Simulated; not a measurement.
## Cu_i (void) in SiC (F-43m), charge +2

Aim: the structure, spin and electronic states of Cu_i (void) in SiC (F-43m) with charge +2. The model is a cell of 54 host atoms with 1 Cu put in.

Main program and level: unnamed code; plane-wave PAW DFT, r2SCAN; relaxation and single points of a defect supercell at fixed charge in a uniform background.

## (1) The structure

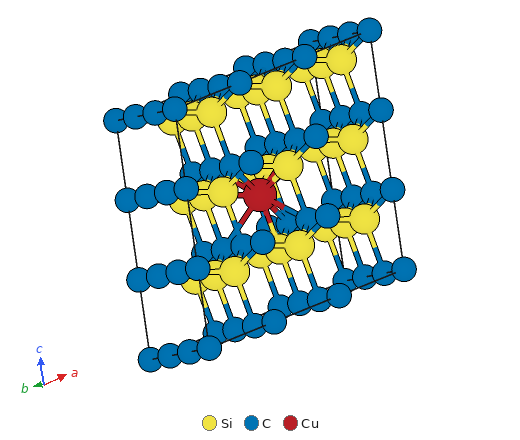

Start, viewed slightly off an axis; silicon yellow, carbon blue, copper red. Bonds to atoms that aren't drawn are left out. Some periodic images of atoms are drawn too.

The cell holds 55 atoms: 27 Si, 27 C and 1 Cu. Its edges and angles: a = 9.242 Å, b = 9.242 Å, c = 9.242 Å, α = 60.0°, β = 60.0°, γ = 60.0°. It derives from SiC (space group F-43m). Nearest the centre at fractional (0.250, 0.250, 0.917): Cu55 at 0.00 Å, Si25 at 1.89 Å, Si7 at 1.89 Å, Si19 at 1.89 Å, Si29 at 1.89 Å, C20 at 2.18 Å, C8 at 2.18 Å, C2 at 2.18 Å. The cell carries charge +2.

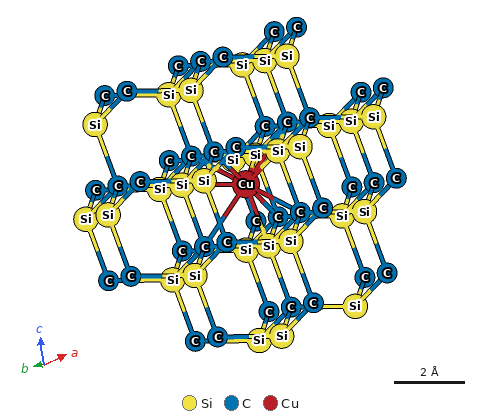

The atoms within 5 Å of the centre.

Known beforehand: the electronic dielectric constant, 7.06, and the static one, 10.43, computed on the host (DFPT, PBEsol, on the r2SCAN cell), and a cell off the functional's own equilibrium shifts the ionic part.

The cell's shortest repeat is 9.2 Å.

Spin is on, and the cell's moment is fixed at 1 μB.

## (2) Geometry, r2SCAN

Random displacements of about 0.05 Å break the site symmetry at the start, so that the relaxation can reach a distorted minimum if there is one. Forces are taken on a 2×2×2 shifted mesh. The cell holds 2 electrons fewer than the neutral one, with a uniform background that keeps it neutral on the whole. The electron count is odd, so at least one spin is unpaired; this run locks the moment at 1 μB.

qp2_M1.relax/input.yaml

```yaml
crystal:
  lattice:
    - [0.0, 6.53488873, 6.53488873]
    - [6.53488873, 0.0, 6.53488873]
    - [6.53488873, 6.53488873, 0.0]
  atoms:
    - { symbol: Si, position: [0.0, 0.0, 0.0] }
    - { symbol: C, position: [0.08333333, 0.08333333, 0.08333333] }
    - { symbol: Si, position: [0.0, 0.0, 0.33333333] }
    - { symbol: C, position: [0.08333333, 0.08333333, 0.41666667] }
    - { symbol: Si, position: [0.0, 0.0, 0.66666667] }
    - { symbol: C, position: [0.08333333, 0.08333333, 0.75] }
    - { symbol: Si, position: [0.0, 0.33333333, 0.0] }
    - { symbol: C, position: [0.08333333, 0.41666667, 0.08333333] }
    - { symbol: Si, position: [0.0, 0.33333333, 0.33333333] }
    - { symbol: C, position: [0.08333333, 0.41666667, 0.41666667] }
    - { symbol: Si, position: [0.0, 0.33333333, 0.66666667] }
    - { symbol: C, position: [0.08333333, 0.41666667, 0.75] }
    - { symbol: Si, position: [0.0, 0.66666667, 0.0] }
    - { symbol: C, position: [0.08333333, 0.75, 0.08333333] }
    - { symbol: Si, position: [0.0, 0.66666667, 0.33333333] }
    - { symbol: C, position: [0.08333333, 0.75, 0.41666667] }
    - { symbol: Si, position: [0.0, 0.66666667, 0.66666667] }
    - { symbol: C, position: [0.08333333, 0.75, 0.75] }
    - { symbol: Si, position: [0.33333333, 0.0, 0.0] }
    - { symbol: C, position: [0.41666667, 0.08333333, 0.08333333] }
    - { symbol: Si, position: [0.33333333, 0.0, 0.33333333] }
    - { symbol: C, position: [0.41666667, 0.08333333, 0.41666667] }
    - { symbol: Si, position: [0.33333333, 0.0, 0.66666667] }
    - { symbol: C, position: [0.41666667, 0.08333333, 0.75] }
    - { symbol: Si, position: [0.33333333, 0.33333333, 0.0] }
    - { symbol: C, position: [0.41666667, 0.41666667, 0.08333333] }
    - { symbol: Si, position: [0.33333333, 0.33333333, 0.33333333] }
    - { symbol: C, position: [0.41666667, 0.41666667, 0.41666667] }
    - { symbol: Si, position: [0.33333333, 0.33333333, 0.66666667] }
    - { symbol: C, position: [0.41666667, 0.41666667, 0.75] }
    - { symbol: Si, position: [0.33333333, 0.66666667, 0.0] }
    - { symbol: C, position: [0.41666667, 0.75, 0.08333333] }
    - { symbol: Si, position: [0.33333333, 0.66666667, 0.33333333] }
    - { symbol: C, position: [0.41666667, 0.75, 0.41666667] }
    - { symbol: Si, position: [0.33333333, 0.66666667, 0.66666667] }
    - { symbol: C, position: [0.41666667, 0.75, 0.75] }
    - { symbol: Si, position: [0.66666667, 0.0, 0.0] }
    - { symbol: C, position: [0.75, 0.08333333, 0.08333333] }
    - { symbol: Si, position: [0.66666667, 0.0, 0.33333333] }
    - { symbol: C, position: [0.75, 0.08333333, 0.41666667] }
    - { symbol: Si, position: [0.66666667, 0.0, 0.66666667] }
    - { symbol: C, position: [0.75, 0.08333333, 0.75] }
    - { symbol: Si, position: [0.66666667, 0.33333333, 0.0] }
    - { symbol: C, position: [0.75, 0.41666667, 0.08333333] }
    - { symbol: Si, position: [0.66666667, 0.33333333, 0.33333333] }
    - { symbol: C, position: [0.75, 0.41666667, 0.41666667] }
    - { symbol: Si, position: [0.66666667, 0.33333333, 0.66666667] }
    - { symbol: C, position: [0.75, 0.41666667, 0.75] }
    - { symbol: Si, position: [0.66666667, 0.66666667, 0.0] }
    - { symbol: C, position: [0.75, 0.75, 0.08333333] }
    - { symbol: Si, position: [0.66666667, 0.66666667, 0.33333333] }
    - { symbol: C, position: [0.75, 0.75, 0.41666667] }
    - { symbol: Si, position: [0.66666667, 0.66666667, 0.66666667] }
    - { symbol: C, position: [0.75, 0.75, 0.75] }
    - { symbol: Cu, position: [0.25, 0.25, 0.916667] }
  host:
    repeats: [3, 3, 3]
    atoms:
      - { symbol: Si, position: [0.0, 0.0, 0.0] }
      - { symbol: C, position: [0.25, 0.25, 0.25] }
total_charge: 2
basis:
  ecutwfc: 500
  xc_grid: 2
hamiltonian:
  xc: r2scan
  pseudopotentials: { kind: paw, paw: { folder: soft_1 } }
kpoints:
  mp_grid: { grid: [2, 2, 2], shift: [0.5, 0.5, 0.5] }
magnetization:
  spin_polarized: true
  initial_magnetization: 1
  spin_locking: { lock_magnetization: hard }
scf:
  occupations: { method: fixed }
  max_iter: 60
output:
  forces: true
  charged_corrections:
    epsilon: 7.06
    static_epsilon: 10.43
    defect_position: [0.25, 0.25, 0.916667]
relax:
  f_tol: 0.02
  max_steps: 80
  random_displacement: { amplitude: 0.05, seed: 3714 }
checkpoint:
  write: "../qp2_M1.relax.run"
  compress: false
  write_wavefunctions: true
  write_every: 100000
```

The run is started by

```bash
$ dft run input.yaml --threads 4 --pin off --max-ram 7536MiB --backend cpu --events-out ev --progress --plain --runs-dir out
```

Numbers of over 12 decimals in the logs are rounded to 6 here.

What it wrote:

```text
[... repeated set-up lines and file paths are left out, and long positions are rounded to six places ...]
Warning: This run holds its total moment fixed (magnetization.spin_locking.lock_magnetization: hard) and mixes its density by anderson or broyden (scf.mixing.algorithm, typed or taken by auto). [...]
Engine: dft, aarch64-unknown-linux-gnu
Pseudopotentials: kind: paw
Pseudopotential: Si, paw, valence charge 4, recommended cutoff 500 eV (meta_gga), soft_1/Si.paw
Pseudopotential: C, paw, valence charge 4, recommended cutoff 500 eV (meta_gga), soft_1/C.paw
Pseudopotential: Cu, paw, valence charge 19, recommended cutoff 500 eV (meta_gga), soft_1/Cu.paw
Functional definition: r2SCAN
  parameter k0 = 0.174
  parameter k1 = 0.065
  parameter a1 = 4.9479
  exchange = r2scan_x(k0 = k0, k1 = k1, a1 = a1)
  correlation = r2scan_c
Crystal: 55 atoms, lattice volume = 558.142 Å³
Basis set: ecut = 500 eV, 14163 PW (Γ), exchange–correlation on 144×144×144 points (8 copies of the dense FFT grid, shifted against one another)
Bands: 172, of which v1, the nominal top of the filled ones, is band 117 counted from 1 (116 counted from 0)
Symmetry: 1 space group operations
k-points: 4 of 8 (time reversal used)
Non-local potential: Si, projectors of the file, l = 0: 2, l = 1: 2, l = 2: 1
Non-local potential: C, projectors of the file, l = 0: 2, l = 1: 2, l = 2: 1
Non-local potential: Cu, projectors of the file, l = 0: 3, l = 1: 2, l = 2: 3, l = 3: 1
PAW form: soft (Blöchl's): semilocal exchange-correlation on the pseudo side does not see the compensation charge
PAW frozen core: Si, regenerated for the run's functional (the file was generated under x = pbe(κ = 0.804, μ = 0.219515), c = pbe(β = 0.066725))
PAW frozen core: C, regenerated for the run's functional (the file was generated under x = pbe(κ = 0.804, μ = 0.219515), c = pbe(β = 0.066725))
PAW frozen core: Cu, regenerated for the run's functional (the file was generated under x = pbe(κ = 0.804, μ = 0.219515), c = pbe(β = 0.066725))
PAW one-centre angular grid: Si, 302 points (default); XC on 160 Gauss nodes
PAW one-centre angular grid: C, 302 points (default); XC on 219 of its mesh's 2255 points in the sphere
PAW one-centre angular grid: Cu, 590 points (default); XC on 160 Gauss nodes
Initial density: superposition of atomic densities (chi_scale 0.1, normalization cell)
Starting moments: Σ|m| = 1 μB on 55 of 55 sites
Initial wavefunctions: pseudopotential atomic-orbital guess
Functional: x = r2scan, c = r2scan; τ floored in thin density (d = 2e-4 eV/Å³)
SCF iter   1: F=—  HF=-30744.018663 eV  |F-HF|=—  |Δ(HF+E_count)|=         —  Δρ=7.39e-2 (↑7.39e-2 ↓7.31e-2)  dr2=1.49e2  dr2_τ=3.77e0  dr2_m=6.37e-2  M=1.000 μB ∫|m|=1.001 μB  β_m=1.20  ethr=3.10e-3  ⟨swp⟩=5.0  Hψ=4744  notcnv=0  defer=420
preconditioner: auto → Resta (q_TF=auto, 2.359 Å⁻¹)  ε∞=4.0  [insulator: Δε(μ)=0.016 eV  Ē_g=13.613 eV  n_scr=136 (ndim 8)  ℏωp=23.6 eV  f_vac=0.000  ε∞_Penn≈4.0]
spin=Collinear: Resta preconditioning applied to the charge; magnetization (m = ρ↑ − ρ↓) channel mixes plain (no charge-response kernel on spin).
SCF iter   2: F=—  HF=-30714.751674 eV  |F-HF|=—  |Δ(HF+E_count)|=    2.93e1  Δρ=4.32e-2 (↑4.31e-2 ↓4.32e-2)  dr2=4.97e1  dr2_τ=2.03e-1  dr2_m=7.16e-2  M=1.000 μB ∫|m|=1.116 μB  β_m=1.20  ethr=3.10e-3  ⟨swp⟩=3.0  Hψ=2394  notcnv=0  defer=427  κ⁻¹=1.0e0(r=1)
SCF iter   3: F=—  HF=-30705.066909 eV  |F-HF|=—  |Δ(HF+E_count)|=    9.68e0  Δρ=1.85e-2 (↑1.67e-2 ↓1.85e-2)  dr2=4.89e0  dr2_τ=2.10e-2  dr2_m=1.33e-1  M=1.000 μB ∫|m|=1.204 μB  β_m=1.20  ethr=3.10e-3  ⟨swp⟩=3.1  Hψ=1964  notcnv=0  defer=422  κ⁻¹=1.1e-1(r=2)
SCF iter   4: F=—  HF=-30705.495967 eV  |F-HF|=—  |Δ(HF+E_count)|=   4.29e-1  Δρ=1.13e-2 (↑1.11e-2 ↓1.13e-2)  dr2=1.62e0  dr2_τ=9.35e-3  dr2_m=8.02e-3  M=1.000 μB ∫|m|=1.177 μB  β_m=1.20  ethr=2.10e-3  ⟨swp⟩=2.5  Hψ=2303  notcnv=0  defer=421  κ⁻¹=1.0e-2(r=3)
SCF iter   5: F=—  HF=-30705.707881 eV  |F-HF|=—  |Δ(HF+E_count)|=   2.12e-1  Δρ=5.35e-3 (↑5.35e-3 ↓5.35e-3)  dr2=3.80e-1  dr2_τ=2.16e-3  dr2_m=1.94e-3  M=1.000 μB ∫|m|=1.150 μB  β_m=1.20  ethr=6.96e-4  ⟨swp⟩=2.0  Hψ=999  notcnv=0  defer=428  κ⁻¹=4.2e-3(r=4)
SCF iter   6: F=—  HF=-30705.776199 eV  |F-HF|=—  |Δ(HF+E_count)|=   6.83e-2  Δρ=9.10e-4 (↑9.10e-4 ↓9.06e-4)  dr2=1.52e-2  dr2_τ=1.13e-4  dr2_m=1.26e-4  M=1.000 μB ∫|m|=1.144 μB  β_m=1.20  ethr=1.63e-4  ⟨swp⟩=3.0  Hψ=1900  notcnv=0  defer=428  κ⁻¹=1.2e-4(r=5)
SCF iter   7: F=—  HF=-30705.777081 eV  |F-HF|=—  |Δ(HF+E_count)|=   8.82e-4  Δρ=5.91e-4 (↑5.91e-4 ↓5.76e-4)  dr2=4.96e-3  dr2_τ=3.34e-5  dr2_m=3.29e-5  M=1.000 μB ∫|m|=1.153 μB  β_m=1.20  ethr=6.54e-6  ⟨swp⟩=2.1  Hψ=1479  notcnv=0  defer=428  κ⁻¹=5.9e-5(r=6)
SCF iter   8: F=—  HF=-30705.777862 eV  |F-HF|=—  |Δ(HF+E_count)|=   7.81e-4  Δρ=2.74e-4 (↑2.73e-4 ↓2.74e-4)  dr2=9.02e-4  dr2_τ=7.25e-6  dr2_m=4.83e-6  M=1.000 μB ∫|m|=1.156 μB  β_m=1.20  ethr=2.13e-6  ⟨swp⟩=2.0  Hψ=2067  notcnv=0  defer=428  κ⁻¹=5.1e-6(r=7)
SCF iter   9: F=—  HF=-30705.778220 eV  |F-HF|=—  |Δ(HF+E_count)|=   3.58e-4  Δρ=1.20e-4 (↑1.19e-4 ↓1.20e-4)  dr2=1.87e-4  dr2_τ=1.62e-6  dr2_m=2.61e-7  M=1.000 μB ∫|m|=1.152 μB  β_m=1.20  ethr=3.87e-7  ⟨swp⟩=2.0  Hψ=1884  notcnv=0  defer=428  κ⁻¹=1.5e-6(r=8)
SCF iter  10: F=—  HF=-30705.778328 eV  |F-HF|=—  |Δ(HF+E_count)|=   1.08e-4  Δρ=3.49e-5 (↑3.19e-5 ↓3.49e-5)  dr2=1.83e-5  dr2_τ=8.38e-8  dr2_m=1.92e-7  M=1.000 μB ∫|m|=1.151 μB  β_m=1.20  ethr=8.01e-8  ⟨swp⟩=2.6  Hψ=1911  notcnv=0  defer=428  κ⁻¹=2.0e-7(r=8)
SCF iter  11: F=-30705.778322 eV  HF=-30705.778323 eV  |F-HF|=1.07e-6  |Δ(HF+E_count)|=   4.78e-6  Δρ=1.43e-5 (↑1.43e-5 ↓1.37e-5)  dr2=3.24e-6  dr2_τ=2.43e-8  dr2_m=2.15e-8  M=1.000 μB ∫|m|=1.152 μB  ethr=4.29e-9  ⟨swp⟩=4.0  Hψ=3790  notcnv=0
SCF 1 converged in 11 iterations: F = -30705.778322 eV  dr2 = 3.24e-6
  greatest PAW one-centre occupation: 1.002 electrons in one spin orbital (limit 2), on the Cu atom at site 54 (counted from 0), in its partial waves of l = 0
relax step   1: F+E_penalty+E_count = -30705.77832176 eV  Δ(F+E_penalty+E_count) = +0.000e0 eV  max|allowed force component| = 7.961e0 eV/Å  Δτ_max = 0.0000 Å  (11 SCF iters, dr2 threshold 1.00e-5 eV, accepted)
[... the SCF cycles and remarks between the steps are left out from here to the last step ...]
relax step   2: F+E_penalty+E_count = -30710.73257335 eV  Δ(F+E_penalty+E_count) = -4.954e0 eV  max|allowed force component| = 2.882e0 eV/Å  Δτ_max = 0.1562 Å  (10 SCF iters, dr2 threshold 1.00e-4 eV, accepted)
relax step   3: F+E_penalty+E_count = -30711.72742831 eV  Δ(F+E_penalty+E_count) = -9.949e-1 eV  max|allowed force component| = 2.944e-1 eV/Å  Δτ_max = 0.0851 Å  (10 SCF iters, dr2 threshold 1.00e-4 eV, accepted)
relax step   4: F+E_penalty+E_count = -30711.73121003 eV  Δ(F+E_penalty+E_count) = -3.782e-3 eV  max|allowed force component| = 1.879e-1 eV/Å  Δτ_max = 0.0130 Å  (7 SCF iters, dr2 threshold 5.42e-6 eV, accepted)
relax step   5: F+E_penalty+E_count = -30711.74041979 eV  Δ(F+E_penalty+E_count) = -9.210e-3 eV  max|allowed force component| = 6.135e-2 eV/Å  Δτ_max = 0.0124 Å  (8 SCF iters, dr2 threshold 2.21e-6 eV, accepted)
relax step   6: F+E_penalty+E_count = -30711.74164938 eV  Δ(F+E_penalty+E_count) = -1.230e-3 eV  max|allowed force component| = 5.377e-2 eV/Å  Δτ_max = 0.0034 Å  (8 SCF iters, dr2 threshold 4.01e-7 eV, accepted)
relax step   7: F+E_penalty+E_count = -30711.74188547 eV  Δ(F+E_penalty+E_count) = -2.361e-4 eV  max|allowed force component| = 3.736e-2 eV/Å  Δτ_max = 0.0030 Å  (7 SCF iters, accepted)
relax step   8: F+E_penalty+E_count = -30711.74211952 eV  Δ(F+E_penalty+E_count) = -2.341e-4 eV  max|allowed force component| = 8.142e-3 eV/Å  Δτ_max = 0.0065 Å  (7 SCF iters, dr2 threshold 6.74e-7 eV, accepted)
iter 1 solved again at ethr=1.87e-11 eV; its pass at ethr=3.10e-3 eV (dr2=4.36e-8 eV) is discarded
SCF iter   1: F=—  HF=-30711.742120 eV  |F-HF|=—  |Δ(HF+E_count)|=         —  Δρ=1.97e-6 (↑1.70e-6 ↓1.97e-6)  dr2=4.36e-8  dr2_τ=2.54e-10  dr2_m=1.62e-9  M=1.000 μB ∫|m|=1.158 μB  β_m=1.20  ethr=1.87e-11  ⟨swp⟩=1.0  Hψ=3224  notcnv=0  defer=392
SCF iter   2: F=-30711.742120 eV  HF=-30711.742120 eV  |F-HF|=4.10e-9  |Δ(HF+E_count)|=   4.93e-9  Δρ=1.34e-6 (↑1.24e-6 ↓1.34e-6)  dr2=2.24e-8  dr2_τ=1.13e-10  dr2_m=2.36e-10  M=1.000 μB ∫|m|=1.158 μB  ethr=1.87e-11  ⟨swp⟩=1.8  Hψ=3394  notcnv=0
SCF 9 converged in 2 iterations: F = -30711.742120 eV  dr2 = 2.24e-8
relax step   9: F+E_penalty+E_count = -30711.74211953 eV  Δ(F+E_penalty+E_count) = -7.723e-9 eV  max|allowed force component| = 8.139e-3 eV/Å  Δτ_max = 0.0000 Å  (2 SCF iters, accepted)
NSCF: frozen V_eff on 4 k-points
the band table was solved once a step of the walk had ended and its energy, with any forces and stress, was formed, with the checks that follow a solve (7876 applications of the Hamiltonian). They found nothing against the state; [...]
iter 1 solved again at ethr=9.61e-12 eV; its pass at ethr=3.10e-3 eV (dr2=2.24e-8 eV) is discarded
SCF iter   1: F=—  HF=-30711.742120 eV  |F-HF|=—  |Δ(HF+E_count)|=         —  Δρ=1.34e-6 (↑1.24e-6 ↓1.34e-6)  dr2=2.24e-8  dr2_τ=1.13e-10  dr2_m=2.40e-10  M=1.000 μB ∫|m|=1.158 μB  β_m=1.20  ethr=9.61e-12  ⟨swp⟩=1.0  Hψ=3824  notcnv=0
SCF iter   2: F=-30711.742120 eV  HF=-30711.742120 eV  |F-HF|=4.14e-9  |Δ(HF+E_count)|=   3.12e-9  Δρ=9.42e-7 (↑9.33e-7 ↓9.42e-7)  dr2=1.17e-8  dr2_τ=5.97e-11  dr2_m=3.45e-11  M=1.000 μB ∫|m|=1.158 μB  ethr=9.61e-12  ⟨swp⟩=2.5  Hψ=2611  notcnv=0
SCF 10 converged in 2 iterations: F = -30711.742120 eV  dr2 = 1.17e-8
NSCF: frozen V_eff on 4 k-points
the band table was solved once a step of the walk had ended and its energy, with any forces and stress, was formed, with the checks that follow a solve (5038 applications of the Hamiltonian). They found nothing against the state; [...]
SCF converged after 2 iterations
Stability not checked: this state was not tested for a lower state beside it, because the mixer in use, unlike msr1, does not test its closes by its own steps (another_mixer; see scf.mixing.algorithm and scf.lower_state_search)
Magnetization: 1.0000 μB (117.0000 up, 116.0000 down)
Absolute magnetization: 1.1601 μB (∫|ρ↑−ρ↓|, with the PAW one-centre terms)
Spin contamination: 0.0023 ħ² per cell (⟨S²⟩ above its minimum at these occupations)
Per-site moments (μB) at R_I (Å): [(0.00190768, 0.774502), (0.057150, 0.781719), (0.00274226, 0.773401), [... 52 left out ...]
Free energy (F): -30711.742120 eV
Harris-Foulkes:  -30711.742120 eV  (|F-HF|=4.14e-9)
Internal energy: -30711.742120 eV  (E = F + TS)
E sigma→0 (E₀):  -30711.742120 eV
Fermi energy:    9.901467 (↑ 9.767677, ↓ 9.901467) eV
--- Per-component energies (eV) ---
  E_band       = 213.339196
  E_kinetic    = 3854.270611
  E_local      = -10352.656302  (includes V_loc(G=0)·N_el)
  E_nonlocal   = 2086.104803
  E_hartree    = 4381.803273
  E_xc         = -2786.046312
  E_vxc        = -3250.780918  (∫ρ·V_xc dr)
  E_paw        = -18569.703041  (= ΣΔE_a)
  E_vpaw       = -1040.016631  (= ΣTr[D̂ρ^β])
  E_aug_tail   = 0.000848  (compensation charges beyond the density's cutoff)
  E_vtau       = 152.810877  (kinetic-family band-sum trace: ∫τ·v_τ [+ j·A + Jᵃ·Aᵃ] dr)
  E_ewald      = -9322.482305
  E_core_change = -3.033695  (= ΣΔE_core)
  E_smearing   = -0.000000  (= −TS)
  E_closure    = -0.000000  (closes the sum)
  E_deformation_potential = 37.099291  (in the stress; not in F)
  Σ components = -30711.742120   (vs F -30711.742120, Δ=0.00e0)
--- Forces (eV/Å), atoms counted from 1 ---
  atom   1  Si     0.00268878     0.00285040     0.00294521
  atom   2  C     -0.00577323     0.00157804     0.00233913
  [... 4 atoms left out ...]
  atom   7  Si     0.00681810    -0.00225966     0.00418803
  atom   8  C     -0.00375374    -0.00067206     0.00057251
  [... 10 atoms left out ...]
  atom  19  Si    -0.00196257     0.00334325    -0.00538929
  atom  20  C     -0.00251271    -0.00160176    -0.00014053
  [... 3 atoms left out ...]
  atom  24  C     -0.00294547    -0.00007352     0.00000658
  atom  25  Si     0.00157598    -0.00459581     0.00370228
  [... 3 atoms left out ...]
  atom  29  Si     0.00466205    -0.00170011     0.00289730
  atom  30  C      0.00060800    -0.00073025    -0.00661982
  [... 24 atoms left out ...]
  atom  55  Cu    -0.00026543    -0.00006254    -0.00224471
  max |Σ_I F_I| component: 4.30e-3 eV/Å
--- Charged-cell corrections in eV (Makov–Payne, q = +2.000 e, ε = 10.430) ---
  F (periodic)     = -30711.742120  (uncorrected; the corrections below are reported, never added to it)
  E_corr1          = +0.968625  (monopole, q²α_M/2εL)
  F Makov-Payne    = -30710.773495  (F + E_corr1; no measured alignment; for a localised charge, not one spread in a band: unchecked)
  no potential alignment in this run, which stands beside a crystal: run the host's input off dft write-host-input, and read the two finished runs by dft place-levels (neither reads a slab, a wire or a sheet, whose cell leaves a vacuum)
--- Band table (eV; the first three rows and the last of 8) ---
  k-point 0 ↑: bands = ["-108.0338", "-63.9566", "-63.9387", "-63.7694", [... 164 left out ...] "18.3063", "18.6685", "18.6752", "18.7625"]
  k-point 1 ↑: bands = ["-108.0338", "-63.9566", "-63.9387", "-63.7694", [... 164 left out ...] "18.3215", "18.4034", "18.4877", "18.6213"]
  [... further k-points left out ...]
--- Relaxed structure (9 steps of the walk, 9 accepted, 0 SCFs on fresh bases) ---
  F+E_penalty+E_count = -30711.74211953 eV   max|allowed force component| = 8.139e-3 eV/Å
  atoms:
    - { symbol: Si, position: [-0.000627, -0.001001, -0.001266] }
    - { symbol: C, position: [0.081686, 0.082037, 0.084515] }
    [... 4 atoms left out ...]
    - { symbol: Si, position: [-0.026648, 0.342147, 0.007816] }
    - { symbol: C, position: [0.081286, 0.417035, 0.084523] }
    [... 10 atoms left out ...]
    - { symbol: Si, position: [0.342322, -0.026505, 0.009773] }
    - { symbol: C, position: [0.418771, 0.079993, 0.086169] }
    [... 3 atoms left out ...]
    - { symbol: C, position: [0.417029, 0.082087, 0.749205] }
    - { symbol: Si, position: [0.342484, 0.339823, 0.009772] }
    [... 3 atoms left out ...]
    - { symbol: Si, position: [0.340456, 0.342262, 0.640723] }
    - { symbol: C, position: [0.417239, 0.417122, 0.748600] }
    [... 24 atoms left out ...]
    - { symbol: Cu, position: [0.249537, 0.249719, 0.916888] }
```

Run time: 8.9 min. Hardware: 4 threads of Arm Neoverse V1, shared host; peak memory 3.5 GiB.

[end of part 1 of 2]

[Logs are printed without paths, hosts, clocks, repeated set-up lines and the standing remarks that a program may print on its own settings, such as how far it seeks lower states.]

[Hosts, paths, dates, database ids (printed as entryN), source tags and the programs' standing remarks are cut or masked in the printed files.]

[A defect's name tells the site on which it was built; relaxed atoms can leave that site.]

[For some hosts the program warned that the k-mesh of the response run may be too coarse for force constants and the static dielectric constant; such warnings are not shown here.]
